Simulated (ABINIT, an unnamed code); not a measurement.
# Quasiparticle gap of HgS (P3_221) in ABINIT, part 2 of 3

Aim: the G0W0 gap of HgS (P3_221) on PBE, step by step.

ABINIT 10.8.3; PBE and many-body steps on it, plane waves. Known limits of the many-body steps: not at the basis limit; no spin-orbit coupling; coarse k mesh.

So far. Step 2 (Ground state): The gap is indirect, with the least direct gap 0.012 eV higher.

## 3. Bands along the symmetry lines

Level of this step: DFT, PBE, plane waves, norm-conserving pseudopotentials (ABINIT).

Levels along a band path, at the cheap level, show where the edges lie and whether the meshes to come will hold them.

The input, run.abi:

```
acell 3*1.0 Angstrom
rprim 
  4.430708136521 0.000000000020 0.000000000000
  -2.215354068278 3.837105802972 0.000000000000
  0.000000000000 0.000000000000 9.745591000000
ntypat 2
znucl 80 16
natom 6
typat 1 1 1 2 2 2
xred 
  0.241550000000 -0.000000000000 0.666666666667
  0.758450000000 0.758450000000 -0.000000000000
  0.000000000000 0.241550000000 0.333333333333
  0.543488000000 -0.000000000000 0.166666666667
  0.456512000000 0.456512000000 0.500000000000
  0.000000000000 0.543488000000 0.833333333333
pp_dirpath "pseudos"
pseudos "Hg.upf, S.upf"
ecut 29
iscf -2
irdden 1
kptopt 0
nkpt 39
kpt 
  0.00000000 0.00000000 0.00000000
  0.12500000 0.00000000 0.00000000
  0.25000000 0.00000000 0.00000000
  0.37500000 0.00000000 0.00000000
  0.50000000 0.00000000 0.00000000
  0.45833333 0.08333333 0.00000000
  0.41666666 0.16666666 0.00000000
  0.37500000 0.25000000 0.00000000
  0.33333333 0.33333333 0.00000000
  0.25000000 0.25000000 0.00000000
  0.16666666 0.16666666 0.00000000
  0.08333333 0.08333333 0.00000000
  0.00000000 0.00000000 0.00000000
  0.00000000 0.00000000 0.12500000
  0.00000000 0.00000000 0.25000000
  0.00000000 0.00000000 0.37500000
  0.00000000 0.00000000 0.50000000
  0.12500000 0.00000000 0.50000000
  0.25000000 0.00000000 0.50000000
  0.37500000 0.00000000 0.50000000
  0.50000000 0.00000000 0.50000000
  0.45833333 0.08333333 0.50000000
  0.41666666 0.16666666 0.50000000
  0.37500000 0.25000000 0.50000000
  0.33333333 0.33333333 0.50000000
  0.25000000 0.25000000 0.50000000
  0.16666666 0.16666666 0.50000000
  0.08333333 0.08333333 0.50000000
  0.00000000 0.00000000 0.50000000
  0.50000000 0.00000000 0.50000000
  0.50000000 0.00000000 0.37500000
  0.50000000 0.00000000 0.25000000
  0.50000000 0.00000000 0.12500000
  0.50000000 -0.00000000 0.00000000
  0.33333333 0.33333333 0.50000000
  0.33333333 0.33333333 0.37500000
  0.33333333 0.33333333 0.25000000
  0.33333333 0.33333333 0.12500000
  0.33333333 0.33333333 0.00000000
istwfk *1
nband 46
nbdbuf 2
tolwfr 1e-08
nstep 40
prtwf 0
prtvol 0
indata_prefix "in"
outdata_prefix "out"
tmpdata_prefix "tmp"
```

The run is started by

```sh
$ OMP_NUM_THREADS=1 mpirun -n 8 abinit run.abi > log
```

Numbers of over 12 decimals in the logs are rounded to 6 here.

Log:

```text
.Version 10.8.3 of ABINIT. v10.8.2 released Aug 2026.

 Symmetries : space group P3_2 2 1 (#154); Bravais hP (primitive hexag.)
[... echo of the input left out ...]
== DATASET  1 ==================================================================
-   mpi_nproc: 8, omp_nthreads: 1 (-1 if OMP is not activated)

--- !DatasetInfo
iteration_state: {dtset: 1, }
dimensions: {natom: 6, nkpt: 39, mband: 46, nsppol: 1, nspinor: 1, nspden: 1, mpw: 8400, }
cutoff_energies: {ecut:  29.0, pawecutdg:  -1.0, }
electrons: {nelect:   7.80000000E+01, charge:   0.00000000E+00, occopt:   1.00000000E+00, tsmear:   1.00000000E-02, }

 Real(R)+Recip(G) space primitive vectors, cartesian coordinates (Bohr,Bohr^-1):
 R(1)=  8.3728249  0.0000000  0.0000000  G(1)=  0.1194340  0.0689553  0.0000000
 R(2)= -4.1864125  7.2510791  0.0000000  G(2)=  0.0000000  0.1379105  0.0000000
 R(3)=  0.0000000  0.0000000 18.4164979  G(3)=  0.0000000  0.0000000  0.0542991
 Unit cell volume ucvol=  1.1181027E+03 bohr^3
 Angles (23,13,12)=  9.00000000E+01  9.00000000E+01  1.20000000E+02 degrees

 getcut: wavevector=  0.0000  0.0000  0.0000  ngfft=  45  45  90
         ecut(hartree)=     29.000   => boxcut(ratio)=   2.01591

--- Pseudopotential description ------------------------------------------------
- Hg Generated using ONCVPSP code by D. R. Hamann
- 80.00000  20.00000  171031                  znucl, zion, pspdat
12 -101130 3 -1 1262                          pspcod,pspxc,lmax,lloc,mmax
     nproj     2     2     2     1
  pspatm : epsatm=   30.47472117
         --- l  ekb(1:nproj) -->
             0   14.521178    2.011109
             1   10.417902    1.317705
             2    2.272031    0.206815
             3    0.937191
 pspatm: atomic psp has been read  and splines computed

- S Generated using ONCVPSP code by D. R. Hamann
- 16.00000   6.00000  171031                  znucl, zion, pspdat
12 -101130 2 -1 1146                          pspcod,pspxc,lmax,lloc,mmax
     nproj     2     2     2     0
  pspatm : epsatm=    9.01821529
         --- l  ekb(1:nproj) -->
[...]
pspatm: atomic psp has been read  and splines computed

--------------------------------------------------------------------------------

================================================================================
 prteigrs : about to open file out_EIG
 Non-SCF case, kpt    1 (  0.00000  0.00000  0.00000), residuals and eigenvalues=
  7.06E-09  5.59E-09  9.13E-09  2.27E-09  3.85E-09  7.55E-09  8.07E-09  2.46E-09
  3.24E-09  2.47E-09  9.15E-09  5.49E-09  8.89E-09  3.78E-09  7.79E-09  7.97E-09
  9.21E-09  9.39E-09  2.27E-09  3.69E-09  3.34E-09  5.38E-09  6.58E-09  8.85E-09
[...]
2.94E-09  7.43E-09  4.14E-09  5.14E-09  5.47E-08  6.31E-07
 -4.0624E+00 -4.0624E+00 -4.0624E+00 -2.1676E+00 -2.1676E+00 -2.1675E+00
 -2.1613E+00 -2.1613E+00 -2.1613E+00 -2.1609E+00 -2.1609E+00 -2.1609E+00
[...]
2.8138E-01  3.2835E-01  3.3598E-01  3.5271E-01
[...]
Non-SCF case, kpt   38 (  0.33333  0.33333  0.12500), residuals and eigenvalues=
[...]
Non-SCF case, kpt   39 (  0.33333  0.33333  0.00000), residuals and eigenvalues=
[...]
--- !ResultsGS
iteration_state: {dtset: 1, }
comment   : Summary of ground state results
lattice_vectors:
- [  8.3728249,   0.0000000,   0.0000000, ]
- [ -4.1864125,   7.2510791,   0.0000000, ]
- [  0.0000000,   0.0000000,  18.4164979, ]
lattice_lengths: [   8.37282,    8.37282,   18.41650, ]
lattice_angles: [ 90.000,  90.000, 120.000, ] # degrees, (23, 13, 12)
lattice_volume:   1.1181027E+03
convergence: {deltae:  0.000E+00, res2:  0.000E+00, residm:  1.000E-08, diffor:  0.000E+00, }
etotal    :  -5.33000736E+02
entropy   :   0.00000000E+00
fermie    :   1.33380578E-01
cartesian_stress_tensor: null
pressure_GPa: null
xred      :
- [  2.4155E-01,   1.2024E-28,   6.6667E-01, Hg]
- [  7.5845E-01,   7.5845E-01,   0.0000E+00, Hg]
- [ -4.5290E-18,   2.4155E-01,   3.3333E-01, Hg]
- [  5.4349E-01,   1.2024E-28,   1.6667E-01,  S]
- [  4.5651E-01,   4.5651E-01,   5.0000E-01,  S]
- [ -4.5290E-18,   5.4349E-01,   8.3333E-01,  S]
cartesian_forces: null
force_length_stats: {min: null, max: null, mean: null, }

 Integrated electronic density in atomic spheres:
 ------------------------------------------------
 Atom  Sphere_radius  Integrated_density
[...]
================================================================================

 ----iterations are completed or convergence reached----

 Mean square residual over all n,k,spin=   56.148E-10; max=  99.997E-10
 reduced coordinates (array xred) for    6 atoms
[...]
0.456512000000      0.456512000000      0.500000000000
      -0.000000000000      0.543488000000      0.833333333333

 cartesian coordinates (angstrom) at end:
[...]
5      1.011336     1.751685     4.872795
    6     -1.204018     2.085421     8.121326
 length scales=  1.889726125908  1.889726125908  1.889726125908 bohr
              =  1.000000000000  1.000000000000  1.000000000000 angstroms
 prteigrs : about to open file out_EIG
 Eigenvalues (hartree) for nkpt=  39  k points:
 kpt#   1, nband= 46, wtk=  1.00000, kpt=  0.0000  0.0000  0.0000 (reduced coord)
[...]
kpt#   2, nband= 46, wtk=  1.00000, kpt=  0.1250  0.0000  0.0000 (reduced coord)
[...]
kpt#   3, nband= 46, wtk=  1.00000, kpt=  0.2500  0.0000  0.0000 (reduced coord)
[...]
kpt#  38, nband= 46, wtk=  1.00000, kpt=  0.3333  0.3333  0.1250 (reduced coord)
[...]
0.24084    0.24733    0.32377    0.32577    0.33017    0.36715
 kpt#  39, nband= 46, wtk=  1.00000, kpt=  0.3333  0.3333  0.0000 (reduced coord)
[...]
-0.07405   -0.07166   -0.07154   -0.07154   -0.07094   -0.06177    0.00292    0.00922
   0.00922    0.03613    0.05554    0.05554    0.10477    0.11239    0.11239    0.23764
   0.24263    0.24263    0.32544    0.32906    0.32906    0.37282

== END DATASET(S) ==============================================================
================================================================================

 -outvars: echo values of variables after computation  --------
            nband          46
             nkpt          39
          spgroup         154
 [... the other variables as echoed above ...]

 Calculation completed.
```

Numbers from this step:

```yaml
gap: 1.668 eV
k_of_the_valence_top: 0, 0, 0.25
k_of_the_conduction_bottom: 0, 0, 0
least_direct_gap: 1.694 eV
```

The gap is 1.668 eV, −0.014 eV from the run before at this level.

Electronic bands along the path, in eV, zero at the top of the highest filled band:

| point | band 36 | band 37 | band 38 | band 39 | band 40 | band 41 | band 42 | band 43 |
| --- | --- | --- | --- | --- | --- | --- | --- | --- |
| Γ | -1.23 | -0.11 | -0.03 | -0.03 | 1.67 | 3.42 | 3.42 | 4.65 |
| M | -1.58 | -0.75 | -0.53 | -0.40 | 2.25 | 3.12 | 3.28 | 3.54 |
| K | -2.13 | -0.79 | -0.59 | -0.59 | 2.82 | 2.96 | 2.96 | 5.21 |
| Γ | -1.23 | -0.11 | -0.03 | -0.03 | 1.67 | 3.42 | 3.42 | 4.65 |
| A | -1.16 | -0.08 | -0.01 | -0.01 | 2.45 | 2.45 | 3.21 | 4.51 |
| L | -1.48 | -1.37 | -0.46 | -0.45 | 2.33 | 3.03 | 3.32 | 4.00 |
| H | -1.74 | -1.30 | -1.30 | -0.52 | 3.04 | 3.40 | 3.40 | 4.88 |
| A | -1.16 | -0.08 | -0.01 | -0.01 | 2.45 | 2.45 | 3.21 | 4.51 |
| jump to L | -1.48 | -1.37 | -0.46 | -0.45 | 2.33 | 3.03 | 3.32 | 4.00 |
| M | -1.58 | -0.75 | -0.53 | -0.40 | 2.25 | 3.12 | 3.28 | 3.54 |
| jump to H | -1.74 | -1.30 | -1.30 | -0.52 | 3.04 | 3.40 | 3.40 | 4.88 |
| K | -2.13 | -0.79 | -0.59 | -0.59 | 2.82 | 2.96 | 2.96 | 5.21 |

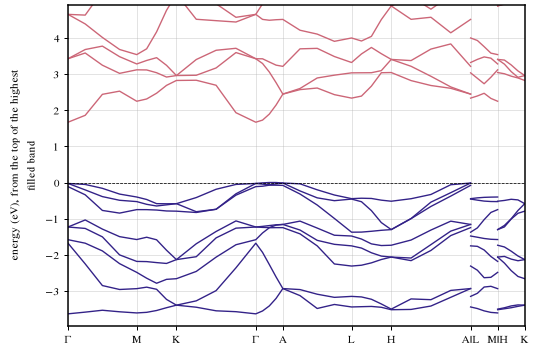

Electronic bands along the path; lines of filled and empty bands in two colours.

## 4. Empty states on the mesh, 3×3×2 mesh, 360 bands

The sums over transitions need many empty states on a uniform mesh; this step solves for them.

The input, run.abi:

```
acell 3*1.0 Angstrom
rprim 
  4.430708136521 0.000000000020 0.000000000000
  -2.215354068278 3.837105802972 0.000000000000
  0.000000000000 0.000000000000 9.745591000000
ntypat 2
znucl 80 16
natom 6
typat 1 1 1 2 2 2
xred 
  0.241550000000 -0.000000000000 0.666666666667
  0.758450000000 0.758450000000 -0.000000000000
  0.000000000000 0.241550000000 0.333333333333
  0.543488000000 -0.000000000000 0.166666666667
  0.456512000000 0.456512000000 0.500000000000
  0.000000000000 0.543488000000 0.833333333333
pp_dirpath "pseudos"
pseudos "Hg.upf, S.upf"
ecut 29
ngkpt 3 3 2
nshiftk 1
shiftk 0 0 0
kptopt 1
chksymbreak 0
iscf -2
irdden 1
istwfk *1
nband 360
nbdbuf 32
tolwfr 1e-09
nstep 60
prtvol 0
indata_prefix "in"
outdata_prefix "out"
tmpdata_prefix "tmp"
```

The run is started by

```sh
$ OMP_NUM_THREADS=1 mpirun -n 6 abinit run.abi > log
```

Log:

```text
.Version 10.8.3 of ABINIT. v10.8.2 released Aug 2026.

 Symmetries : space group P3_2 2 1 (#154); Bravais hP (primitive hexag.)
[... echo of the input left out ...]
== DATASET  1 ==================================================================
-   mpi_nproc: 6, omp_nthreads: 1 (-1 if OMP is not activated)

--- !DatasetInfo
iteration_state: {dtset: 1, }
dimensions: {natom: 6, nkpt: 6, mband: 360, nsppol: 1, nspinor: 1, nspden: 1, mpw: 8400, }
cutoff_energies: {ecut:  29.0, pawecutdg:  -1.0, }
electrons: {nelect:   7.80000000E+01, charge:   0.00000000E+00, occopt:   1.00000000E+00, tsmear:   1.00000000E-02, }

 Real(R)+Recip(G) space primitive vectors, cartesian coordinates (Bohr,Bohr^-1):
 R(1)=  8.3728249  0.0000000  0.0000000  G(1)=  0.1194340  0.0689553  0.0000000
 R(2)= -4.1864125  7.2510791  0.0000000  G(2)=  0.0000000  0.1379105  0.0000000
 R(3)=  0.0000000  0.0000000 18.4164979  G(3)=  0.0000000  0.0000000  0.0542991
 Unit cell volume ucvol=  1.1181027E+03 bohr^3
 Angles (23,13,12)=  9.00000000E+01  9.00000000E+01  1.20000000E+02 degrees

 getcut: wavevector=  0.0000  0.0000  0.0000  ngfft=  45  45  90
         ecut(hartree)=     29.000   => boxcut(ratio)=   2.01591

--- Pseudopotential description ------------------------------------------------
- Hg Generated using ONCVPSP code by D. R. Hamann
- 80.00000  20.00000  171031                  znucl, zion, pspdat
12 -101130 3 -1 1262                          pspcod,pspxc,lmax,lloc,mmax
     nproj     2     2     2     1
  pspatm : epsatm=   30.47472117
         --- l  ekb(1:nproj) -->
             0   14.521178    2.011109
             1   10.417902    1.317705
             2    2.272031    0.206815
             3    0.937191
 pspatm: atomic psp has been read  and splines computed

- S Generated using ONCVPSP code by D. R. Hamann
- 16.00000   6.00000  171031                  znucl, zion, pspdat
12 -101130 2 -1 1146                          pspcod,pspxc,lmax,lloc,mmax
     nproj     2     2     2     0
  pspatm : epsatm=    9.01821529
         --- l  ekb(1:nproj) -->
[...]
pspatm: atomic psp has been read  and splines computed

--------------------------------------------------------------------------------

================================================================================
 prteigrs : about to open file out_EIG
 Non-SCF case, kpt    1 (  0.00000  0.00000  0.00000), residuals and eigenvalues=
  4.63E-10  4.41E-10  4.92E-10  3.38E-10  3.55E-10  3.64E-10  4.05E-10  4.36E-10
  4.66E-10  3.20E-10  3.87E-10  4.17E-10  5.10E-10  3.51E-10  7.97E-10  7.13E-11
  9.23E-11  8.94E-11  8.54E-11  9.40E-11  1.06E-10  9.71E-11  8.78E-11  5.90E-11
[...]
-4.0624E+00 -4.0624E+00 -4.0624E+00 -2.1676E+00 -2.1676E+00 -2.1675E+00
 -2.1613E+00 -2.1613E+00 -2.1613E+00 -2.1609E+00 -2.1609E+00 -2.1609E+00
 -3.3025E-01 -2.9927E-01 -2.9927E-01 -1.1756E-01 -1.1756E-01 -9.9787E-02
[...]
3.1084E+00  3.1195E+00  3.1195E+00  3.1413E+00  3.1493E+00  3.1495E+00
  3.1569E+00  3.1589E+00  3.1606E+00  3.1668E+00  3.1754E+00  3.1768E+00
 prteigrs : prtvol=0 or 1, do not print more k-points.

--- !ResultsGS
iteration_state: {dtset: 1, }
comment   : Summary of ground state results
lattice_vectors:
- [  8.3728249,   0.0000000,   0.0000000, ]
- [ -4.1864125,   7.2510791,   0.0000000, ]
- [  0.0000000,   0.0000000,  18.4164979, ]
lattice_lengths: [   8.37282,    8.37282,   18.41650, ]
lattice_angles: [ 90.000,  90.000, 120.000, ] # degrees, (23, 13, 12)
lattice_volume:   1.1181027E+03
convergence: {deltae:  0.000E+00, res2:  0.000E+00, residm:  9.976E-10, diffor:  0.000E+00, }
etotal    :  -5.33000736E+02
entropy   :   0.00000000E+00
fermie    :   1.33380578E-01
cartesian_stress_tensor: null
pressure_GPa: null
xred      :
- [  2.4155E-01,   1.2024E-28,   6.6667E-01, Hg]
- [  7.5845E-01,   7.5845E-01,   0.0000E+00, Hg]
- [ -4.5290E-18,   2.4155E-01,   3.3333E-01, Hg]
- [  5.4349E-01,   1.2024E-28,   1.6667E-01,  S]
- [  4.5651E-01,   4.5651E-01,   5.0000E-01,  S]
- [ -4.5290E-18,   5.4349E-01,   8.3333E-01,  S]
cartesian_forces: null
force_length_stats: {min: null, max: null, mean: null, }

 Integrated electronic density in atomic spheres:
 ------------------------------------------------
 Atom  Sphere_radius  Integrated_density
[...]
================================================================================

 ----iterations are completed or convergence reached----

 Mean square residual over all n,k,spin=   40.008E-11; max=  99.756E-11
 reduced coordinates (array xred) for    6 atoms
[...]
0.456512000000      0.456512000000      0.500000000000
      -0.000000000000      0.543488000000      0.833333333333

 cartesian coordinates (angstrom) at end:
    1      1.070238     4.83e-12     6.497061
    2      1.680235     2.910253     0.000000
    3     -0.535119     0.926853     3.248530
    4      2.408037     1.087e-11     1.624265
    5      1.011336     1.751685     4.872795
    6     -1.204018     2.085421     8.121326
 length scales=  1.889726125908  1.889726125908  1.889726125908 bohr
              =  1.000000000000  1.000000000000  1.000000000000 angstroms
 prteigrs : about to open file out_EIG
 Eigenvalues (hartree) for nkpt=   6  k points:
 kpt#   1, nband=360, wtk=  0.05556, kpt=  0.0000  0.0000  0.0000 (reduced coord)
[...]
3.08514    3.10074    3.10398    3.10398    3.10843    3.11948    3.11952    3.14131
   3.14927    3.14947    3.15694    3.15891    3.16062    3.16685    3.17538    3.17680
 prteigrs : prtvol=0 or 1, do not print more k-points.

== END DATASET(S) ==============================================================
================================================================================

 -outvars: echo values of variables after computation  --------
            nband         360
             nkpt           6
          spgroup         154
 [... the other variables as echoed above ...]

 Calculation completed.
```

Numbers from this step:

* gap: 1.682 eV
* k of the valence top: 0, 0, 0.5
* k of the conduction bottom: 0, 0, 0
* least direct gap: 1.694 eV
* k points computed: 6
* lowest point of the top converged band, above the valence top: 77.2643 eV

On this mesh the gap is 1.682 eV.

## 5. Screening, 3×3×2 mesh, 328 bands, screening to 174.2 eV

The RPA dielectric matrix is built and inverted for each q.

This step: RPA screening on PBE, plane waves, norm-conserving pseudopotentials.

run.abi: that of step 4 with these lines changed.

```diff
@@ -24,10 +24,11 @@
 chksymbreak 0
-iscf -2
-irdden 1
 istwfk *1
-nband 360
-nbdbuf 32
-tolwfr 1e-09
-nstep 60
-prtvol 0
+occopt 1
+irdwfk 1
+optdriver 3
+nband 328
+ecuteps 6.4
+inclvkb 2
+awtr 1
+symchi 1
 indata_prefix "in"
```

The run is started by

```sh
$ OMP_NUM_THREADS=1 mpirun -n 8 abinit run.abi > log
```

Log:

```text
.Version 10.8.3 of ABINIT. v10.8.2 released Aug 2026.

 Symmetries : space group P3_2 2 1 (#154); Bravais hP (primitive hexag.)
[... echo of the input left out ...]
== DATASET  1 ==================================================================
-   mpi_nproc: 8, omp_nthreads: 1 (-1 if OMP is not activated)

--- !DatasetInfo
iteration_state: {dtset: 1, }
dimensions: {natom: 6, nkpt: 6, mband: 328, nsppol: 1, nspinor: 1, nspden: 1, mpw: 8400, }
cutoff_energies: {ecut:  29.0, pawecutdg:  -1.0, }
electrons: {nelect:   7.80000000E+01, charge:   0.00000000E+00, occopt:   1.00000000E+00, tsmear:   1.00000000E-02, }

 SCREENING: Calculation of the susceptibility and dielectric matrices

 Based on a program developped by R.W. Godby, V. Olevano, G. Onida, and L. Reining.
 Incorporated in ABINIT by V. Olevano, G.-M. Rignanese, and M. Torrent.
.Using double precision arithmetic ; gwpc =  8

[... cell and pseudopotentials left out ...]
--------------------------------------------------------------------------------

 ==== K-mesh for the wavefunctions ====
 Number of points in the irreducible wedge :     6
[... list of points left out ...]
 Together with  6 symmetry operations and time-reversal symmetry
 yields    18 points in the full Brillouin Zone.

 ==== Q-mesh for the screening function ====
 Number of points in the irreducible wedge :     6
[... list of points left out ...]
 Together with  6 symmetry operations and time-reversal symmetry
 yields    18 points in the full Brillouin Zone.

 setmesh: FFT mesh size selected  =    25x   25x   72
          total number of points  =        45000

 vcoul_init : cutoff-mode = AUXILIARY_FUNCTION
 q-points for optical limit:   1
     1)      0.000010    0.000020    0.000030

- screening: taking advantage of time-reversal symmetry
- Maximum band index for partially occupied states nbvw = 39
- Remaining bands to be divided among processors   nbcw = 289
- Number of bands treated by each node ~36

 Number of electrons calculated from density =   78.0000; Expected =   78.0000
 average of density, n =  0.069761
 r_s =    1.5070
 omega_plasma =   25.4778 [eV]

 calculating chi0 at frequencies [eV] :
  1    0.000000E+00    0.000000E+00
  2    0.000000E+00    2.547781E+01

--------------------------------------------------------------------------------
  q-point number  1        q = ( 0.000000, 0.000000, 0.000000) [r.l.u.]
--------------------------------------------------------------------------------
[... chi0 elements left out ...]
 For q-point:  0.000010 0.000020 0.000030
  dielectric constant =   6.3316
  dielectric constant without local fields =   7.8116

  Average fulfillment of the sum rule on Im[epsilon] for q-point    1 :     79.55  [%]
[... wings left out ...]
  q-point number  2        q = ( 0.333333, 0.000000, 0.000000) [r.l.u.]
--------------------------------------------------------------------------------
[... chi0 elements left out ...]
  Average fulfillment of the sum rule on Im[epsilon] for q-point    2 :     80.96  [%]

 [... 4 further q-points ...]
```

Numbers from this step:

```yaml
eps_infinity_with_local_fields_on_this_mesh_along_the_program_s_q_direction: 6.332
the_same_without_local_fields: 7.812
plasma_frequency: 25.48 eV
plane_waves_in_the_screening_matrix: 897
```

Local fields lower ε∞ by 19 %. On a Γ-centred mesh this coarse the value itself is usually too large, while a short band sum pulls it down.

(Part 2 of 3 ends here.)

[Paths, hosts, dates, memory and timing lines, banners, echoed tables and standing remarks are left out of the program output.]

[Logs are printed without paths, hosts, clocks, repeated set-up lines and the standing remarks that a program may print on its own settings, such as how far it seeks lower states.]

[Runs of the session that timed out or met a known fault of the program may be left out.]

[Hosts, paths, dates, database ids (printed as entryN), source tags and the programs' standing remarks are cut or masked in the printed files.]

[G0W0 gaps are taken among the corrected bands and points alone; a level outside them can change the order at an edge.]

[Where the unnamed code stands beside ABINIT at settings called matched, ABINIT's density can come from a denser mesh and the files from another edition; pairs whose starting gaps differed by over 0.03 eV were left out, so agreement reads better than it is.]
